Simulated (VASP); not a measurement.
# A few sheets of ScClO in VASP, part 2 of 2

Aim: model a few sheets of ScClO by a slab and find how far its highest filled level lies below the vacuum.

VASP 6.6.1; r2SCAN; plane waves and PAW (Cl, Sc_sv, O).

So far. Step 2 (Surface relaxation): The run ended after 9 ionic steps, 0.015 eV below its first step, once the forces on the free atoms met EDIFFG = -0.03.

**3. Vacuum level and density of states**

A static run writes the electrostatic potential without exchange and correlation (LVHAR), which is flat in the vacuum and gives the level to count from. The dipole correction cancels the field that unlike faces would set up across the vacuum.

Input file INCAR:

```
SYSTEM = ScClO
PREC = Normal
ENCUT = 400
EDIFF = 1E-06
NELM = 120
ISMEAR = 0
SIGMA = 0.05
LREAL = .FALSE.
ALGO = Normal
METAGGA = R2SCAN
LASPH = .TRUE.
NBANDS = 76
LORBIT = 11
LWAVE = .FALSE.
LCHARG = .TRUE.
IDIPOL = 3
LDIPOL = .TRUE.
DIPOL = 0.5 0.5 0.5
LVHAR = .TRUE.
LVACPOTAV = .TRUE.
LELF = .TRUE.
NEDOS = 1500
```

Input file POSCAR:

```
ScClO
1.0
    3.5713700000      0.0000000000      0.0000000000
    0.0000000000      3.5713700000      0.0000000000
    0.0000000000      0.0000000000     28.1015024813
Cl Sc O
4 4 4
Direct
    0.5000000000      0.0000000000      0.7320815207
    0.0000000000      0.5000000000      0.5513455793
    0.5000000000      0.0000000000      0.4486544207
    0.0000000000      0.5000000000      0.2679184793
    0.0000000000      0.5000000000      0.6790968683
    0.5000000000      0.0000000000      0.6039753533
    0.0000000000      0.5000000000      0.3960246467
    0.5000000000      0.0000000000      0.3209031317
    0.0000000000      0.0000000000      0.6415181848
    0.5000000000      0.5000000000      0.6415181848
    0.0000000000      0.0000000000      0.3584818152
    0.5000000000      0.5000000000      0.3584818152
```

Input file KPOINTS:

```
Automatic mesh
0
Gamma
7 7 1
0 0 0
```

Input file KPOINTS_OPT:

```
Line mode
14
Line-mode
Reciprocal
  0.50000000   0.50000000   0.00000000 M
  0.00000000   0.00000000   0.00000000 GAMMA

  0.00000000   0.00000000   0.00000000 GAMMA
  0.00000000   0.50000000   0.00000000 X

  0.00000000   0.50000000   0.00000000 X
  0.50000000   0.50000000   0.00000000 M
```

Potentials, in the order of the species: Cl, Sc_sv and O (PBE family, release 64).

The run is started by

```console
mpirun -np 4 vasp_std
```

Log:

```text
[banner, memory and clock lines left out]
running    4 mpi-ranks, on    1 nodes
 distrk:  each k-point on    4 cores,    1 groups
 distr:  one band on    1 cores,    4 groups

 POSCAR found type information on POSCAR ClScO
 POSCAR found :  3 types and      12 ions
 [... a notice as in an earlier step ...]

 LDA part: xc-table for (None), standard interpolation
 POSCAR, INCAR and KPOINTS ok, starting setup
 FFT: planning ... GRIDC
 FFT: planning ... GRID_SOFT
 FFT: planning ... GRID
 WAVECAR not read
 entering main loop
       N       E                     dE             d eps       ncg     rms          rms(c)
DAV:   1     0.136756209083E+04    0.13676E+04   -0.36925E+04  1672   0.957E+02
DAV:   2     0.820764744806E+02   -0.12855E+04   -0.12251E+04  1552   0.369E+02
DAV:   3    -0.162318363875E+03   -0.24439E+03   -0.23348E+03  2504   0.163E+02
DAV:   4    -0.177971847427E+03   -0.15653E+02   -0.15564E+02  2520   0.534E+01
DAV:   5    -0.178183208464E+03   -0.21136E+00   -0.21101E+00  2520   0.926E+00    0.310E+01
DAV:   6    -0.130978021606E+03    0.47205E+02   -0.43401E+01  2352   0.514E+01    0.103E+01
DAV:   7    -0.131797636806E+03   -0.81962E+00   -0.88636E+00  2264   0.125E+01    0.721E+00
DAV:   8    -0.132019706798E+03   -0.22207E+00   -0.33005E+00  2312   0.108E+01    0.465E+00
DAV:   9    -0.131679663863E+03    0.34004E+00   -0.13869E+00  2328   0.838E+00    0.129E+00
DAV:  10    -0.131659485599E+03    0.20178E-01   -0.14566E-01  2344   0.262E+00    0.479E-01
DAV:  11    -0.131659583424E+03   -0.97825E-04   -0.11267E-02  2256   0.686E-01    0.221E-01
DAV:  12    -0.131660676976E+03   -0.10936E-02   -0.21838E-03  2300   0.266E-01    0.987E-02
DAV:  13    -0.131661686208E+03   -0.10092E-02   -0.54326E-04  1844   0.105E-01    0.343E-02
DAV:  14    -0.131662199203E+03   -0.51300E-03   -0.26186E-04  2176   0.875E-02    0.499E-02
DAV:  15    -0.131662598714E+03   -0.39951E-03   -0.19494E-04  2128   0.876E-02    0.140E-02
DAV:  16    -0.131662740927E+03   -0.14221E-03   -0.79310E-05  2040   0.365E-02    0.122E-02
DAV:  17    -0.131662858392E+03   -0.11746E-03   -0.21229E-05  1740   0.237E-02    0.810E-03
DAV:  18    -0.131662869834E+03   -0.11442E-04   -0.10143E-05  1460   0.138E-02    0.433E-03
DAV:  19    -0.131662893201E+03   -0.23367E-04   -0.43566E-06  1644   0.112E-02    0.213E-03
DAV:  20    -0.131662967057E+03   -0.73856E-04   -0.30297E-06  1444   0.933E-03    0.321E-03
DAV:  21    -0.131662945063E+03    0.21995E-04   -0.11333E-06  1264   0.741E-03    0.292E-03
DAV:  22    -0.131662909889E+03    0.35174E-04   -0.59860E-07  1152   0.536E-03    0.178E-03
DAV:  23    -0.131662913141E+03   -0.32522E-05   -0.17000E-06  1244   0.741E-03    0.212E-03
DAV:  24    -0.131662915110E+03   -0.19688E-05   -0.98607E-07  1308   0.537E-03    0.751E-04
DAV:  25    -0.131662919544E+03   -0.44344E-05   -0.21187E-07  1020   0.320E-03    0.764E-04
DAV:  26    -0.131662916518E+03    0.30258E-05   -0.21406E-07  1028   0.324E-03    0.386E-04
DAV:  27    -0.131662921944E+03   -0.54251E-05   -0.14007E-07  1012   0.267E-03    0.305E-04
DAV:  28    -0.131662934632E+03   -0.12688E-04   -0.30350E-07  1016   0.357E-03    0.422E-04
DAV:  29    -0.131662935867E+03   -0.12347E-05   -0.29714E-07  1012   0.381E-03    0.301E-04
DAV:  30    -0.131662935384E+03    0.48258E-06   -0.51444E-08   984   0.202E-03
|                                                                             |
|           W    W    AA    RRRRR   N    N  II  N    N   GGGG   !!!           |
|           W    W   A  A   R    R  NN   N  II  NN   N  G    G  !!!           |
|           W    W  A    A  R    R  N N  N  II  N N  N  G       !!!           |
|           W WW W  AAAAAA  RRRRR   N  N N  II  N  N N  G  GGG   !            |
|           WW  WW  A    A  R   R   N   NN  II  N   NN  G    G                |
|           W    W  A    A  R    R  N    N  II  N    N   GGGG   !!!           |
|                                                                             |
|     Did not find any points to average over, which means that no vacuum     |
|     field-free region was found. Please increase the size of  your cell     |
|     in the dimension of the dipole correction to obtain accurate            |
|     workfunction values.                                                    |
|                                                                             |

   1 F= -.13166294E+03 E0= -.13166294E+03  d E =-.401205E-11
 Start KPOINTS_OPT (optional k-point list driver)
k-point batch [1-10\42]
       N       E                     dE             ncg
DAV:   1    -0.273273630316E+04   -0.25507E+05     1688
DAV:   2    -0.144647236783E+05   -0.11732E+05     1520
DAV:   3    -0.163964942451E+05   -0.19318E+04     2384
DAV:   4    -0.165410921468E+05   -0.14460E+03     2392
DAV:   5    -0.165427221945E+05   -0.16300E+01     2320
DAV:   6    -0.165427548592E+05   -0.32665E-01     2296
DAV:   7    -0.165427554652E+05   -0.60602E-03     2248
DAV:   8    -0.165427554791E+05   -0.13928E-04     2112
DAV:   9    -0.165427554795E+05   -0.42764E-06     1312
[...]
k-point batch [41-42\42]
       N       E                     dE             ncg
DAV:   1     0.224787319976E+05   -0.71863E+04      336
DAV:   2     0.201667564724E+05   -0.23120E+04      304
DAV:   3     0.197828224988E+05   -0.38393E+03      480
DAV:   4     0.197561296223E+05   -0.26693E+02      448
DAV:   5     0.197557650492E+05   -0.36457E+00      448
DAV:   6     0.197557511391E+05   -0.13910E-01      472
DAV:   7     0.197557510184E+05   -0.12070E-03      440
DAV:   8     0.197557510163E+05   -0.21459E-05      416
DAV:   9     0.197557510162E+05   -0.95220E-07      248
```

Elapsed: 6.1 min, on 4 MPI ranks of AMD EPYC 7R43, shared host; peak memory 0.73 GiB.

Parts of OUTCAR (step 3):

```text
 Found     10 irreducible k-points:

   k-points           NKPTS =     10   k-points in BZ     NKDIM =     10   number of bands    NBANDS=     76

   NELECT =      96.0000    total number of electrons

 dipolmoment           0.000000      0.000000      0.000000 electrons x Angstroem

 E-fermi :  -2.5799

 k-point     1 :       0.0000    0.0000    0.0000
  band No.  band energies     occupation
    ...
     44      -2.8486      2.00000
     45      -2.8486      2.00000
     46      -2.8212      2.00000
     47      -2.8029      2.00000
     48      -2.8029      2.00000
     49       1.9373      0.00000
     50       1.9377      0.00000
     51       2.0687      0.00000
     52       2.1193      0.00000
     53       2.2612      0.00000
    ...

 k-point     2 :       0.1429    0.0000    0.0000
  band No.  band energies     occupation
    ...
     44      -3.0797      2.00000
     45      -3.0315      2.00000
     46      -2.9651      2.00000
     47      -2.9101      2.00000
     48      -2.8106      2.00000
     49       2.0709      0.00000
     50       2.0742      0.00000
     51       2.1190      0.00000
     52       2.1625      0.00000
     53       2.4525      0.00000
    ...

  Total       -3.8368741     -3.8368741     -2.5190741      0.0000000      0.0000000      0.0000000
  in kB      -17.1509781    -17.1509781    -11.2603606      0.0000000      0.0000000      0.0000000
  external PRESSURE =     -15.1874390 kB  Pullay stress =       0.0000000 kB

 POSITION                                       TOTAL-FORCE (eV/Angst)
 -----------------------------------------------------------------------------------
      1.78568      0.00000     20.57259         0.000000     -0.000000      0.002500
      0.00000      1.78568     15.49364         0.000000      0.000000     -0.019759
      1.78568      0.00000     12.60786         0.000000     -0.000000      0.019759
      0.00000      1.78568      7.52891        -0.000000     -0.000000     -0.002500
      0.00000      1.78568     19.08364         0.000000      0.000000     -0.011110
      1.78568      0.00000     16.97261         0.000000     -0.000000     -0.004763
      0.00000      1.78568     11.12889        -0.000000      0.000000      0.004763
      1.78568      0.00000      9.01786         0.000000     -0.000000      0.011110
      0.00000      0.00000     18.02762         0.000000     -0.000000      0.023641
      1.78568      1.78568     18.02762        -0.000000     -0.000000      0.023641
      0.00000      0.00000     10.07388         0.000000     -0.000000     -0.023641
      1.78568      1.78568     10.07388         0.000000      0.000000     -0.023641
 -----------------------------------------------------------------------------------
    total drift:                                0.000000      0.000000      0.000000

  FREE ENERGIE OF THE ION-ELECTRON SYSTEM (eV)
  ---------------------------------------------------
  free  energy   TOTEN  =      -131.6629353842 eV

  energy  without entropy=     -131.6629353842  energy(sigma->0) =     -131.66293538

 vacuum level on the upper side and lower side of the slab         5.352         5.352

[... 8 parts as in an earlier step ...]

[... 6 further parts left out ...]
```

This step gave:

```
electronic cycles                                 : 30
Fermi energy                                      : -2.580 eV
least gap on mesh and path                        : 4.570 eV
least direct gap on mesh and path                 : 4.740 eV
vacuum levels                                     : 5.352, 5.352 eV
ionisation potentials of the upper and lower face : 8.139, 8.139 eV
electron affinities of the upper and lower face   : 3.570, 3.570 eV
```

Electronic bands along the path, in eV, zero at the valence-band top; v1 is the highest filled band, c1 the lowest empty one:

| point | v4 | v3 | v2 | v1 | c1 | c2 | c3 | c4 |
| --- | --- | --- | --- | --- | --- | --- | --- | --- |
| M | -0.55 | -0.55 | -0.55 | -0.55 | 4.86 | 4.86 | 4.92 | 4.92 |
| Γ | -0.06 | -0.03 | -0.02 | -0.02 | 4.72 | 4.73 | 4.86 | 4.91 |
| X | -0.46 | -0.46 | -0.43 | -0.43 | 5.06 | 5.06 | 5.10 | 5.10 |
| M | -0.55 | -0.55 | -0.55 | -0.55 | 4.86 | 4.86 | 4.92 | 4.92 |

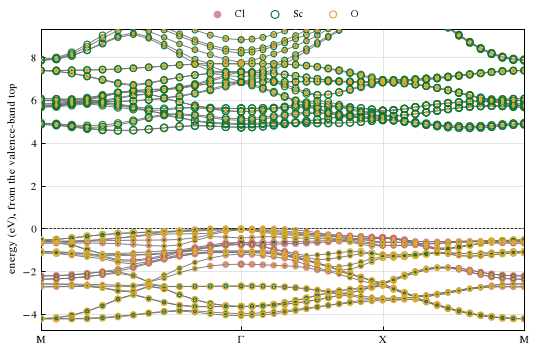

Electronic bands along the path; dots are coloured as in the legend, and their area grows with the weight.

The density of states has structure finer than the step of the table below, so its rows give means over 2 eV, whole bins alone (the curve runs from -12.0 to 12.5 eV). Peaks (eV: height): total -1.1: 23.2, -0.6: 27.6, 5.6: 26.5, 6.2: 23.4; Cl p -2.9: 3.48, -1.9: 5.79, -1.1: 8.09, -0.6: 14.5; Sc s 8.9: 0.952, 9.0: 0.846, 10.0: 0.871, 10.4: 1.16; Sc p -2.9: 0.582, 6.7: 0.605, 8.9: 0.564, 10.4: 0.569; Sc d 4.8: 15.0, 5.6: 21.9, 6.2: 17.3, 6.7: 16.0.

Means over bins of 0.090 eV. The density of states by energy, zero at the valence-band top; means over each step; values in states/eV/cell:

| energy (eV) | total | Cl p | Sc s | Sc p | Sc d | O s | O p |
| --- | --- | --- | --- | --- | --- | --- | --- |
| -6 | 0 | 0 | 0 | 0 | 0 | 0 | 0 |
| -4 | 5.21 | 0.465 | 0.186 | 0.174 | 0.569 | 0.00836 | 2.21 |
| -2 | 11.1 | 3.44 | 0.0986 | 0.187 | 0.894 | 0.0246 | 2.95 |
| 0 | 7.77 | 3.24 | 0.0301 | 0.0947 | 0.389 | 0.00345 | 1.99 |
| 2 | 0 | 0 | 0 | 0 | 0 | 0 | 0 |
| 4 | 2.90 | 0.0255 | 0.0104 | 0.00862 | 2.32 | 9.8e-4 | 0.0366 |
| 6 | 14.4 | 0.387 | 0.0913 | 0.203 | 10.9 | 0.102 | 0.660 |
| 8 | 4.80 | 0.137 | 0.176 | 0.131 | 2.18 | 0.0262 | 0.438 |
| 10 | 4.98 | 0.289 | 0.377 | 0.199 | 0.281 | 0.0225 | 0.110 |

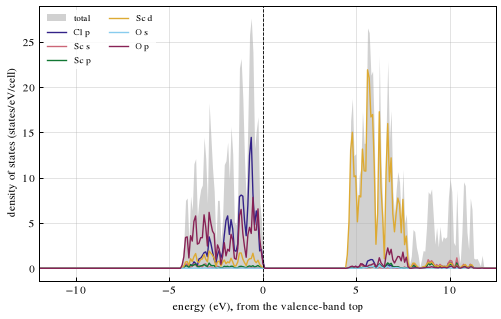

Density of states against energy.

The planar average of the electrostatic potential oscillates, so the rows of the table below give means over windows of 2.5 Å about each position, cut where the curve ends. Its maxima inside the range that stand out by 2 % of the span (Å: eV): 8.3: -1.24, 9.4: -2.28, 10.7: -2.26, 11.8: -1.37, 14.1: 7.46, 16.3: -1.37, 17.4: -2.26, 18.7: -2.28, 19.8: -1.24. Its minima: 7.6: -6.73, 8.9: -2.96, 10.0: -7.31, 11.1: -2.98, 12.5: -6.79, 15.6: -6.79, 17.0: -2.98, 18.1: -7.31, 19.2: -2.96, 20.5: -6.73.

Zero at the Fermi level. Planar average of the electrostatic potential against height; means over each step:

| height (Å) | planar average of the electrostatic potential (eV) |
| --- | --- |
| 0.0 | 7.94 |
| 2.5 | 7.94 |
| 5.0 | 7.88 |
| 7.5 | -0.780 |
| 10.0 | -4.04 |
| 12.5 | -1.36 |
| 15.0 | 0.911 |
| 17.5 | -3.88 |
| 20.0 | -2.95 |
| 22.5 | 7.48 |
| 25.0 | 7.94 |
| 27.5 | 7.94 |

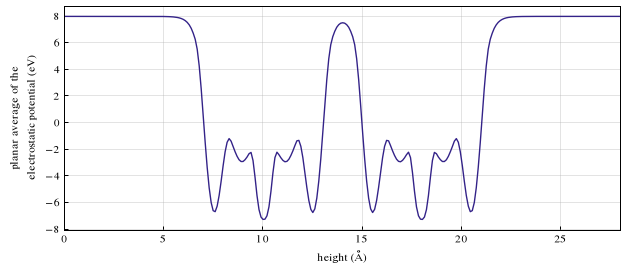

Planar average of the electrostatic potential, plotted against height.

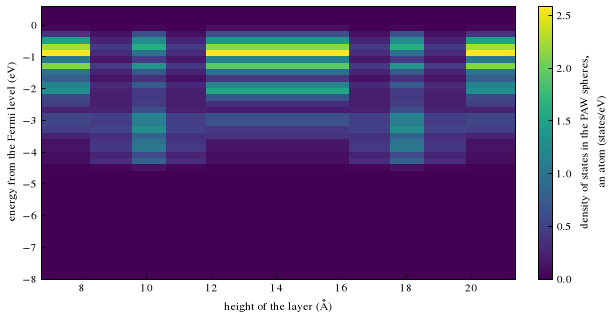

Density of states in the PAW spheres, an atom over height of the layer and energy from the Fermi level.

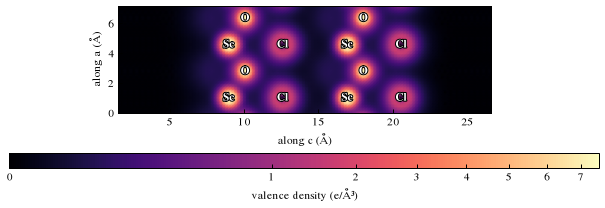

Valence density in the ca plane at fractional y = 0.000, with atoms of Cl and Sc and O within 0.2 Å of it. It is the smooth field of the valence electrons, not physical close to the nuclei. The map starts off the cell's origin, so that atoms lie inside it. The colour scale is stretched toward low values. The far vacuum is left out of the map.

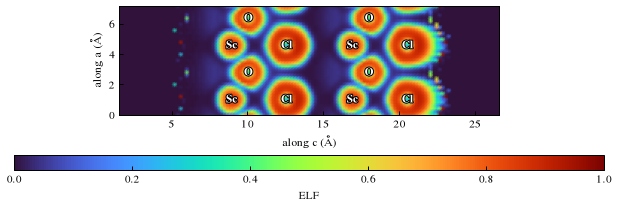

ELF in the ca plane at fractional y = 0.000, with atoms of Cl and Sc and O within 0.2 Å of it. It is the smooth field of the valence electrons, not physical close to the nuclei. The map starts off the cell's origin, so that atoms lie inside it. The far vacuum is left out of the map.

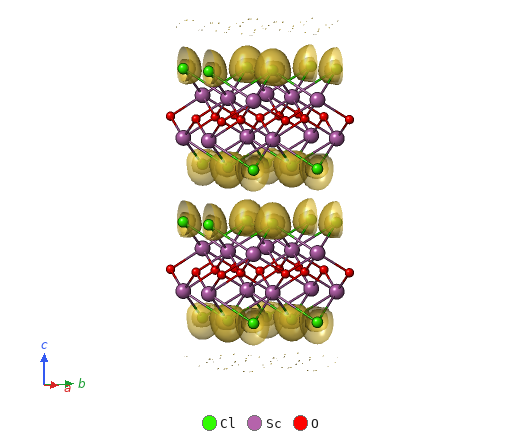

Surface of ELF = 0.85. 2×2×1 cells are drawn.

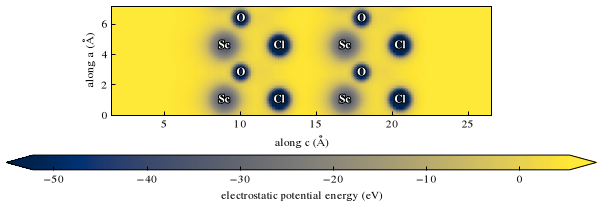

Electrostatic potential energy in the ca plane at fractional y = 0.000, with atoms of Cl and Sc and O within 0.2 Å of it. With pseudopotentials it is smooth inside the atoms' cores, unlike the true potential. The map starts off the cell's origin, so that atoms lie inside it. The far vacuum is left out of the map.

The map of layer states is cut here 0.5 eV above the Fermi level, so it leaves out the states above that.

The vacuum level lies 8.14 eV above the highest filled level at the upper face; both faces agree, as the slab has next to no dipole.

The program found no field-free point at its default tolerance, but its printed level agrees with the flat part of the planar average.

**4. Putting the energies together**

This step: slab, r2SCAN; plane waves and PAW (VASP 6.6.1).

No new run; the numbers come from the runs before.

Numbers from this step:

* ionisation potential at the upper face: 8.139 eV

**5. Results**

* ionisation potential of the clean slab: 8.14 eV

**Reading.** The ionisation potential is 8.14 eV at both faces. The atom that ends on top (Cl) moved inwards by 0.03 Å, counted from the mean of all atoms. Semilocal band edges put the ionisation potential too low and the gap too small. The cell in the plane was kept as given and was not relaxed here. The slab has a gap, so the level below the vacuum is counted from the highest filled level.

[Lines on the potential files, build, host, timing and source positions are cut from VASP's logs without a mark.]

[Logs are printed without paths, hosts, clocks, repeated set-up lines and the standing remarks that a program may print on its own settings, such as how far it seeks lower states.]

[Hosts, paths, dates, database ids (printed as entryN), source tags and the programs' standing remarks are cut or masked in the printed files.]

[Runs that stopped without an error message from VASP are left out.]

[In band tables of VASP the shares of atoms and orbitals are scaled to a sum of 1 inside the atoms' spheres.]
